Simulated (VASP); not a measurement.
# Structure of NaErSe₂

NaErSe₂, trigonal, space group R3̄m (No. 166), a = 4.000 Å and c = 20.157 Å. Cell and atoms were relaxed with PBEsol with D3(BJ) dispersion in VASP.

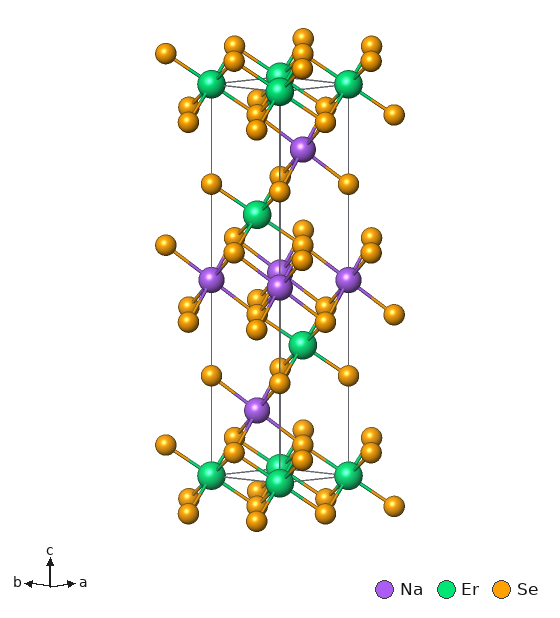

Thin lines mark the conventional cell. Atoms beyond the cell are drawn where they complete the neighbours of those inside.

**How many Se atoms surround each Na, and how are they arranged?** Six Se, at the corners of an octahedron, 2.92 Å away.

**By how many Se atoms is Er surrounded, and in which shape?** Six Se, at the corners of an octahedron, 2.79 Å away.

The structure is taken as given: this run doesn't tell whether it is the form that the compound takes at room conditions.

Cost of the run (VASP, cell relaxation, PBEsol+D3(BJ), spin-polarised, NaErSe2, 4 atoms, k-mesh 6×6×6, cutoff 450 eV): 9.6 min of wall time on 8 MPI ranks of AMD EPYC 7R43 (Zen 3), shared host.
